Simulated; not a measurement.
# RbPO₃ seen along its three axes

RbPO₃ (space group Pnma, No. 62), with a = 4.524 Å, b = 6.116 Å and c = 12.797 Å. This is the relaxed structure, by r²SCAN.

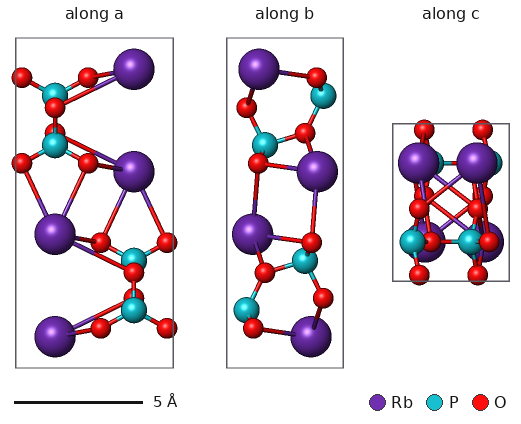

All three outlines are rectangles: b and c (6.12 by 12.80 Å) down a, a and c (4.52 by 12.80 Å) down b and a and b (4.52 by 6.12 Å) down c.

Whether RbPO₃ takes this structure at room conditions isn't tested here.

Run time: 95 s on 4 threads of Arm Neoverse V2, shared host (cell relaxation, r2SCAN, RbPO3, 20 atoms, k-mesh 6×5×3, cutoff 500 eV).
